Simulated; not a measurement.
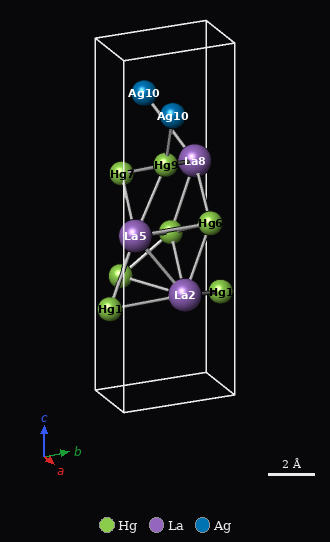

The input geometry (ball-and-stick view of the cell of the calculation, with the vacuum cut short, seen slightly off an axis; atoms are numbered from 1 in the order of the input). An atom can appear more than once, as a periodic image.

Geometry relaxation, with input and output: La₃AgHg₆ (part 1 of 2)

La₃AgHg₆ (slab, 10 atoms in the cell), computed with DFT PBE, scalar-relativistic, plane waves, PAW, no spin polarisation.

The structure derives from an entry of the Crystallography Open Database. The input holds or restrains some coordinates. Forces given for the steps count only the free coordinates. It belongs to a series of runs on one base structure; here: Ag over the place (1/4, 0/4) of the surface cell, its height relaxed. Figures and captions count atoms from 1; the log counts them from 0 in places.

## Input file
```yaml
crystal:
  lattice:
    - [5.0975928362, 0.0, 0.0]
    - [-2.5487964181, 5.6891591591, 0.0]
    - [0.0, 0.0, 25.4973353563]
  atoms:
    - { symbol: Hg, position: [0.500888318, 0.0017766361, 0.3333681689] }
    - { symbol: La, position: [0.8010685479, 0.6021370958, 0.3515688835] }
    - { symbol: Hg, position: [0.1012487778, 0.2024975555, 0.3697695981] }
    - { symbol: Hg, position: [0.301956866, 0.6039137319, 0.4425795008] }
    - { symbol: La, position: [0.6024154562, 0.2060380477, 0.4602101176] }
    - { symbol: Hg, position: [0.90240406, 0.8055452435, 0.4759414523] }
    - { symbol: Hg, position: [0.1032050032, 0.2106126151, 0.5505348466] }
    - { symbol: La, position: [0.3968565577, 0.7957492065, 0.5666347999] }
    - { symbol: Hg, position: [0.7222492402, 0.4485655614, 0.5832272034] }
    - { symbol: Ag, position: [0.9722492402, 0.4485655614, 0.6797078734] }
basis:
  ecutwfc: 420
kpoints:
  mp_grid: { grid: [6, 5, 1] }
hamiltonian:
  xc: pbe
scf:
  occupations: { method: gaussian, width: 0.1 }
output:
  forces: true
  eigenvalues: true
relax:
  adjacent_minimum: "off"
  f_tol: 0.02
  max_steps: 25
  constraints: [{ sites: [0, 1, 2, 3, 4, 5, 6, 7, 8] }, { site: 9, fix: xy }]
efield:
  axis: 3
  dipole_correction: true
  ramp_width: 0.04
```

Hardware: 4 threads of Arm Neoverse V2, 24 GiB of memory available, shared host.

Command:
```bash
dft run input.yaml --threads 4 --pin off --max-ram 10240MiB --backend cpu --events-out ev --progress --plain --runs-dir out
```

## The program's output
```
Engine: dft, aarch64-unknown-linux-gnu
Pseudopotentials: kind: paw
Pseudopotential: Hg, paw, valence charge 20, recommended cutoff 420 eV (normal), Hg.paw
Pseudopotential: La, paw, valence charge 11, recommended cutoff 420 eV (normal), La.paw
Pseudopotential: Ag, paw, valence charge 19, recommended cutoff 420 eV (normal), Ag.paw
Functional definition: PBE
  parameter kappa = 0.804
  parameter beta = 0.06672455060314922
  exchange = pbe_x(kappa = kappa, mu = beta*pi^2/3)
  correlation = pbe_c(beta = beta)
Crystal: 10 atoms, lattice volume = 739.449 Å³
Basis set: ecut = 420 eV, 14499 PW (Γ), exchange–correlation on 72×90×360 points (8 copies of the dense FFT grid, shifted against one another)
Bands: 104, of which v1, the nominal top of the filled ones, is band 86 counted from 1 (85 counted from 0)
Symmetry: 1 space group operations
Space group: P1 (ITA 1), of the structure as read, at distance tolerance 9.0e-5 Å
k-points: 16 of 30 (time reversal used)
Non-local potential: Hg, projectors of the file, l = 0: 3, l = 1: 2, l = 2: 2, l = 3: 1
Non-local potential: La, projectors of the file, l = 0: 3, l = 1: 2, l = 2: 2, l = 3: 3
Non-local potential: Ag, projectors of the file, l = 0: 3, l = 1: 2, l = 2: 2, l = 3: 1
PAW form: soft (Blöchl's): semilocal exchange-correlation on the pseudo side does not see the compensation charge
PAW one-centre angular grid: Hg, 590 points (default); XC on 64 Gauss nodes
PAW one-centre angular grid: La, 590 points (default); XC on 64 Gauss nodes
PAW one-centre angular grid: Ag, 590 points (default); XC on 64 Gauss nodes
Initial density: superposition of atomic densities (neutral atoms: chi_scale 0, normalization atom), corrected by the library's trained network
Initial wavefunctions: pseudopotential atomic-orbital guess
Functional: x = pbe(κ = 0.804, μ = 0.2195149727645171), c = pbe(β = 0.06672455060314922)
SCF iter   1: F=—  HF=-109222.769442 eV  |F-HF|=—  |Δ(HF+E_count)|=         —  Δρ=2.20e-3  dr2=2.92e-1  ethr=1.77e-3  p=-0.036 e·Å  D=-8.79e-3 V/Å  ΔV_dip=0.22 eV  dr2_dipole=1.04e-1  V_vac-E_F(+/−)=3.64/3.42 eV  ⟨swp⟩=8.1  Hψ=6931  notcnv=0
efield: sawtooth ramp at fractional position 0.9865 (placed from the atoms, in the widest stretch of the axis that holds none; the zero of the levels goes with the place), width 0.0400; the density the first Hamiltonian is built on has a dipole p = -0.036 e·Å; the dipole correction subtracts the counter field D = -8.79e-3 V/Å, which shifts the + side's vacuum level by +0.22 eV against the − side's; the planar-averaged density in the ramp window peaks in size at 7.6e-6 e/Å³
preconditioner: auto → LDOS  [metal: Δε(μ)=0.010 eV  Ē_g=8.571 eV  σ=0.100 eV  W_gap=0.05  n_scr=118 (ndim 8)  ℏωp=14.3 eV  f_vac=0.582  D(μ)=11.83/eV (n_scr^D=70)  β→1.0]
SCF iter   2: F=—  HF=-109222.763772 eV  |F-HF|=—  |Δ(HF+E_count)|=   5.67e-3  Δρ=1.18e-3  dr2=2.20e-2  ethr=1.70e-4  p=-0.067 e·Å  D=-1.65e-2 V/Å  ΔV_dip=0.42 eV  dr2_dipole=4.70e-4  V_vac-E_F(+/−)=3.80/3.38 eV  ⟨swp⟩=2.0  Hψ=2716  notcnv=0  defer=125
SCF iter   3: F=—  HF=-109222.762630 eV  |F-HF|=—  |Δ(HF+E_count)|=   1.14e-3  Δρ=9.09e-4  dr2=1.23e-2  ethr=1.28e-5  p=-0.067 e·Å  D=-1.65e-2 V/Å  ΔV_dip=0.42 eV  dr2_dipole=7.60e-4  V_vac-E_F(+/−)=3.81/3.39 eV  ⟨swp⟩=2.0  Hψ=2779  notcnv=0  defer=125
SCF iter   4: F=—  HF=-109222.760448 eV  |F-HF|=—  |Δ(HF+E_count)|=   2.18e-3  Δρ=2.49e-4  dr2=1.14e-3  ethr=7.15e-6  p=-0.068 e·Å  D=-1.67e-2 V/Å  ΔV_dip=0.42 eV  dr2_dipole=6.55e-7  V_vac-E_F(+/−)=3.82/3.39 eV  ⟨swp⟩=2.1  Hψ=2589  notcnv=0  defer=125
SCF iter   5: F=—  HF=-109222.760449 eV  |F-HF|=—  |Δ(HF+E_count)|=   1.61e-6  Δρ=1.53e-4  dr2=2.44e-4  ethr=6.65e-7  p=-0.068 e·Å  D=-1.66e-2 V/Å  ΔV_dip=0.42 eV  dr2_dipole=1.46e-5  V_vac-E_F(+/−)=3.82/3.40 eV  ⟨swp⟩=2.1  Hψ=3014  notcnv=0  defer=22
SCF iter   6: F=—  HF=-109222.760426 eV  |F-HF|=—  |Δ(HF+E_count)|=   2.36e-5  Δρ=5.57e-5  dr2=4.21e-5  ethr=1.42e-7  p=-0.067 e·Å  D=-1.64e-2 V/Å  ΔV_dip=0.42 eV  dr2_dipole=4.02e-6  V_vac-E_F(+/−)=3.82/3.40 eV  ⟨swp⟩=2.0  Hψ=2823  notcnv=0  defer=22
SCF iter   7: F=-109222.760425 eV  HF=-109222.760429 eV  |F-HF|=3.85e-6  |Δ(HF+E_count)|=   3.11e-6  Δρ=2.30e-5  dr2=7.80e-6  ethr=5.81e-9  p=-0.067 e·Å  D=-1.63e-2 V/Å  ΔV_dip=0.42 eV  dr2_dipole=1.75e-9  V_vac-E_F(+/−)=3.82/3.40 eV  ⟨swp⟩=16.6  Hψ=9969  notcnv=0
SCF 1 converged in 7 iterations: F = -109222.760425 eV  dr2 = 7.80e-6
  greatest PAW one-centre occupation: 1.000 electrons in one spin orbital (limit 2), on the Hg atom at site 3 (counted from 0), in its partial waves of l = 0
relax step   1: F+E_penalty+E_count = -109222.76042482 eV  Δ(F+E_penalty+E_count) = +0.000e0 eV  max|allowed force component| = 4.289e-1 eV/Å  Δτ_max = 0.0000 Å  (7 SCF iters, dr2 threshold 1.00e-5 eV, accepted)
Initial density: handed on by an earlier stage of this run
Initial wavefunctions: those handed on with the density
iter 1 solved again at ethr=4.66e-6 eV; its pass at ethr=3.10e-3 eV (dr2=8.02e-3 eV) is discarded
SCF iter   1: F=—  HF=-109222.784954 eV  |F-HF|=—  |Δ(HF+E_count)|=         —  Δρ=6.07e-4  dr2=8.11e-3  ethr=4.66e-6  p=-0.067 e·Å  D=-1.63e-2 V/Å  ΔV_dip=0.42 eV  dr2_dipole=1.56e-3  V_vac-E_F(+/−)=3.82/3.40 eV  ⟨swp⟩=3.0  Hψ=4534  notcnv=0  defer=109
efield: sawtooth ramp at fractional position 0.9865 (handed on by an earlier solve), width 0.0400; the density the first Hamiltonian is built on has a dipole p = -0.067 e·Å; the dipole correction subtracts the counter field D = -1.63e-2 V/Å, which shifts the + side's vacuum level by +0.42 eV against the − side's; the planar-averaged density in the ramp window peaks in size at 4.5e-6 e/Å³
preconditioner: auto → LDOS  [metal: Δε(μ)=0.007 eV  Ē_g=8.557 eV  σ=0.100 eV  W_gap=0.04  n_scr=118 (ndim 8)  ℏωp=14.3 eV  f_vac=0.583  D(μ)=11.47/eV (n_scr^D=70)  β→1.0]
SCF iter   2: F=—  HF=-109222.784227 eV  |F-HF|=—  |Δ(HF+E_count)|=   7.27e-4  Δρ=5.35e-4  dr2=2.04e-3  ethr=4.66e-6  p=-0.062 e·Å  D=-1.52e-2 V/Å  ΔV_dip=0.39 eV  dr2_dipole=2.14e-5  V_vac-E_F(+/−)=3.79/3.40 eV  ⟨swp⟩=2.6  Hψ=2517  notcnv=0  defer=109
SCF iter   3: F=—  HF=-109222.783872 eV  |F-HF|=—  |Δ(HF+E_count)|=   3.54e-4  Δρ=2.80e-4  dr2=5.36e-4  ethr=1.19e-6  p=-0.062 e·Å  D=-1.52e-2 V/Å  ΔV_dip=0.39 eV  dr2_dipole=9.43e-7  V_vac-E_F(+/−)=3.79/3.40 eV  ⟨swp⟩=2.2  Hψ=2806  notcnv=0  defer=109
SCF iter   4: F=—  HF=-109222.783728 eV  |F-HF|=—  |Δ(HF+E_count)|=   1.45e-4  Δρ=5.45e-5  dr2=2.77e-5  ethr=3.12e-7  p=-0.063 e·Å  D=-1.53e-2 V/Å  ΔV_dip=0.39 eV  dr2_dipole=5.01e-8  V_vac-E_F(+/−)=3.79/3.40 eV  ⟨swp⟩=2.0  Hψ=3161  notcnv=0  defer=112
SCF iter   5: F=-109222.783721 eV  HF=-109222.783723 eV  |F-HF|=1.45e-6  |Δ(HF+E_count)|=   5.01e-6  Δρ=1.46e-5  dr2=3.12e-6  ethr=6.69e-9  p=-0.063 e·Å  D=-1.53e-2 V/Å  ΔV_dip=0.39 eV  dr2_dipole=1.63e-7  V_vac-E_F(+/−)=3.79/3.40 eV  ⟨swp⟩=14.2  Hψ=9360  notcnv=0
SCF 2 converged in 5 iterations: F = -109222.783721 eV  dr2 = 3.12e-6
relax step   2: F+E_penalty+E_count = -109222.78372107 eV  Δ(F+E_penalty+E_count) = -2.330e-2 eV  max|allowed force component| = 2.081e-1 eV/Å  Δτ_max = 0.0719 Å  (5 SCF iters, dr2 threshold 1.15e-5 eV, accepted)
SCF iter   1: F=—  HF=-109222.790176 eV  |F-HF|=—  |Δ(HF+E_count)|=         —  Δρ=6.13e-4  dr2=7.74e-3  ethr=4.16e-5  p=-0.063 e·Å  D=-1.53e-2 V/Å  ΔV_dip=0.39 eV  dr2_dipole=1.63e-3  V_vac-E_F(+/−)=3.79/3.40 eV  ⟨swp⟩=2.9  Hψ=2911  notcnv=0  defer=104
efield: sawtooth ramp at fractional position 0.9865 (handed on by an earlier solve), width 0.0400; the density the first Hamiltonian is built on has a dipole p = -0.063 e·Å; the dipole correction subtracts the counter field D = -1.53e-2 V/Å, which shifts the + side's vacuum level by +0.39 eV against the − side's; the planar-averaged density in the ramp window peaks in size at 4.5e-6 e/Å³
preconditioner: auto → LDOS  [metal: Δε(μ)=0.009 eV  Ē_g=8.568 eV  σ=0.100 eV  W_gap=0.05  n_scr=118 (ndim 8)  ℏωp=14.3 eV  f_vac=0.584  D(μ)=11.42/eV (n_scr^D=62)  β→1.0]
SCF iter   2: F=—  HF=-109222.789515 eV  |F-HF|=—  |Δ(HF+E_count)|=   6.61e-4  Δρ=5.55e-4  dr2=2.22e-3  ethr=4.50e-6  p=-0.059 e·Å  D=-1.44e-2 V/Å  ΔV_dip=0.37 eV  dr2_dipole=6.69e-5  V_vac-E_F(+/−)=3.77/3.40 eV  ⟨swp⟩=2.2  Hψ=3204  notcnv=0  defer=110
SCF iter   3: F=—  HF=-109222.789120 eV  |F-HF|=—  |Δ(HF+E_count)|=   3.95e-4  Δρ=2.69e-4  dr2=5.04e-4  ethr=1.29e-6  p=-0.059 e·Å  D=-1.43e-2 V/Å  ΔV_dip=0.37 eV  dr2_dipole=2.15e-6  V_vac-E_F(+/−)=3.77/3.40 eV  ⟨swp⟩=2.1  Hψ=2810  notcnv=0  defer=110
SCF iter   4: F=—  HF=-109222.788984 eV  |F-HF|=—  |Δ(HF+E_count)|=   1.37e-4  Δρ=4.24e-5  dr2=2.37e-5  ethr=2.93e-7  p=-0.059 e·Å  D=-1.45e-2 V/Å  ΔV_dip=0.37 eV  dr2_dipole=2.47e-6  V_vac-E_F(+/−)=3.77/3.40 eV  ⟨swp⟩=2.0  Hψ=2774  notcnv=0  defer=110
SCF iter   5: F=—  HF=-109222.788983 eV  |F-HF|=—  |Δ(HF+E_count)|=   1.05e-6  Δρ=1.72e-5  dr2=4.81e-6  ethr=1.38e-8  p=-0.059 e·Å  D=-1.45e-2 V/Å  ΔV_dip=0.37 eV  dr2_dipole=7.81e-7  V_vac-E_F(+/−)=3.77/3.40 eV  ⟨swp⟩=2.5  Hψ=2787  notcnv=0  defer=110
SCF iter   6: F=-109222.788983 eV  HF=-109222.788983 eV  |F-HF|=1.39e-7  |Δ(HF+E_count)|=   8.15e-8  Δρ=4.21e-6  dr2=4.34e-7  ethr=1.57e-9  p=-0.060 e·Å  D=-1.46e-2 V/Å  ΔV_dip=0.37 eV  dr2_dipole=1.89e-8  V_vac-E_F(+/−)=3.77/3.40 eV  ⟨swp⟩=14.2  Hψ=8650  notcnv=0
SCF 3 converged in 6 iterations: F = -109222.788983 eV  dr2 = 4.34e-7
relax step   3: F+E_penalty+E_count = -109222.78898257 eV  Δ(F+E_penalty+E_count) = -5.262e-3 eV  max|allowed force component| = 6.363e-2 eV/Å  Δτ_max = 0.0675 Å  (6 SCF iters, dr2 threshold 2.71e-6 eV, accepted)
SCF iter   1: F=—  HF=-109222.789471 eV  |F-HF|=—  |Δ(HF+E_count)|=         —  Δρ=1.27e-4  dr2=3.14e-4  ethr=1.94e-6  p=-0.060 e·Å  D=-1.46e-2 V/Å  ΔV_dip=0.37 eV  dr2_dipole=5.41e-5  V_vac-E_F(+/−)=3.77/3.40 eV  ⟨swp⟩=2.8  Hψ=2791  notcnv=0  defer=1
efield: sawtooth ramp at fractional position 0.9865 (handed on by an earlier solve), width 0.0400; the density the first Hamiltonian is built on has a dipole p = -0.060 e·Å; the dipole correction subtracts the counter field D = -1.46e-2 V/Å, which shifts the + side's vacuum level by +0.37 eV against the − side's; the planar-averaged density in the ramp window peaks in size at 4.5e-6 e/Å³
preconditioner: auto → LDOS  [metal: Δε(μ)=0.009 eV  Ē_g=8.576 eV  σ=0.100 eV  W_gap=0.05  n_scr=118 (ndim 8)  ℏωp=14.3 eV  f_vac=0.584  D(μ)=11.57/eV (n_scr^D=70)  β→1.0]
SCF iter   2: F=—  HF=-109222.789445 eV  |F-HF|=—  |Δ(HF+E_count)|=   2.66e-5  Δρ=1.14e-4  dr2=8.79e-5  ethr=1.82e-7  p=-0.060 e·Å  D=-1.47e-2 V/Å  ΔV_dip=0.38 eV  dr2_dipole=8.27e-8  V_vac-E_F(+/−)=3.78/3.40 eV  ⟨swp⟩=2.2  Hψ=3208  notcnv=0  defer=1
SCF iter   3: F=—  HF=-109222.789442 eV  |F-HF|=—  |Δ(HF+E_count)|=   2.46e-6  Δρ=5.80e-5  dr2=2.29e-5  ethr=5.11e-8  p=-0.060 e·Å  D=-1.48e-2 V/Å  ΔV_dip=0.38 eV  dr2_dipole=4.47e-8  V_vac-E_F(+/−)=3.78/3.40 eV  ⟨swp⟩=2.4  Hψ=2823  notcnv=0  defer=1
SCF iter   4: F=—  HF=-109222.789436 eV  |F-HF|=—  |Δ(HF+E_count)|=   6.03e-6  Δρ=1.21e-5  dr2=1.21e-6  ethr=1.33e-8  p=-0.060 e·Å  D=-1.47e-2 V/Å  ΔV_dip=0.38 eV  dr2_dipole=2.65e-10  V_vac-E_F(+/−)=3.78/3.40 eV  ⟨swp⟩=2.0  Hψ=2784  notcnv=0  defer=1
SCF iter   5: F=-109222.789436 eV  HF=-109222.789436 eV  |F-HF|=5.12e-8  |Δ(HF+E_count)|=   2.33e-7  Δρ=2.55e-6  dr2=6.07e-8  ethr=5.81e-11  p=-0.060 e·Å  D=-1.47e-2 V/Å  ΔV_dip=0.38 eV  dr2_dipole=4.16e-9  V_vac-E_F(+/−)=3.78/3.40 eV  ⟨swp⟩=10.1  Hψ=9967  notcnv=0
SCF 4 converged in 5 iterations: F = -109222.789436 eV  dr2 = 6.07e-8
relax step   4: F+E_penalty+E_count = -109222.78943602 eV  Δ(F+E_penalty+E_count) = -4.535e-4 eV  max|allowed force component| = 1.521e-3 eV/Å  Δτ_max = 0.0140 Å  (5 SCF iters, accepted)
```

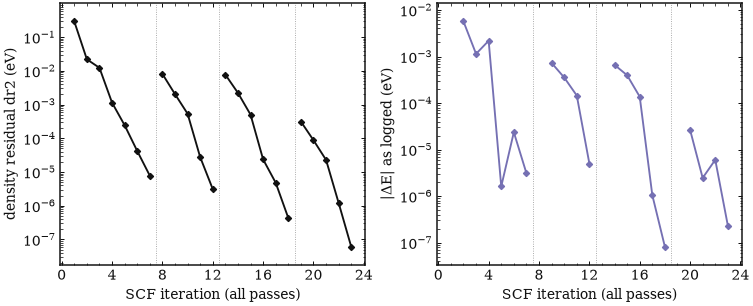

Convergence of the self-consistent field: density residual dr2 and size of the energy change against the SCF iteration. The dotted lines part the SCF passes of the relaxation: geometry steps, rejected trials and re-solves on a re-selected basis. The passes take 7, 5, 6 and 5 iterations.

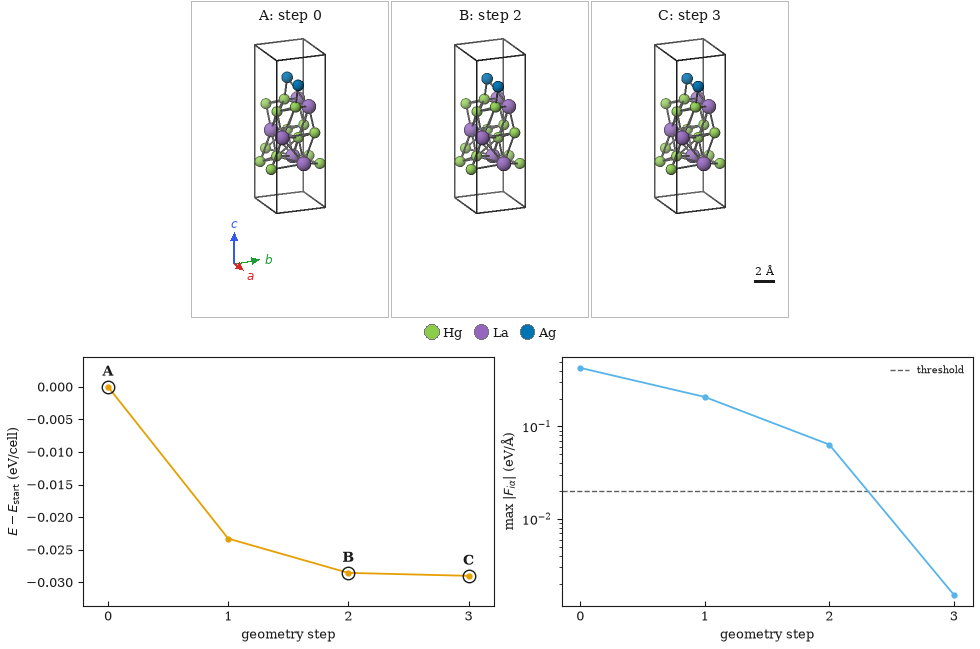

Frames of the restrained relaxation (ball-and-stick view of the 2 × 1 repeat of the cell, with the vacuum cut short, seen slightly off an axis) above the curves, on which the letters mark them (the first geometry is step 0 here and step 1 in the log).

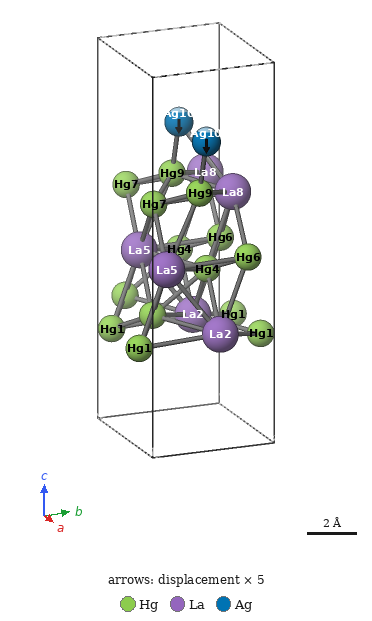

Start (faint) and end (solid) with the displacements as black arrows, magnified 5 times (ball-and-stick view of the 2 × 1 repeat of the cell, with the vacuum cut short, seen slightly off an axis). The atom that moves furthest is Ag10 (0.13 Å). La and Hg stay in place. The lattice vectors keep their values. Distances before and after: Hg9–Ag10 2.771 → 2.660 Å, La8–Ag10 3.722 → 3.625 Å. Among the angles that change: La8–Ag10–Hg9 58.0° → 60.1°. Over 3 geometry steps the energy falls by 29.0 meV per cell of the calculation. Largest force component: 0.43 eV/Å at the start, 0.0015 eV/Å at the end. (Atoms are counted from 1 in the order of the input.)

The PBE relaxation behind this (10 atoms in its input) took 2.2 min (wall time) on 4 threads of Arm Neoverse V2. The machine was shared, and the program was a development build.
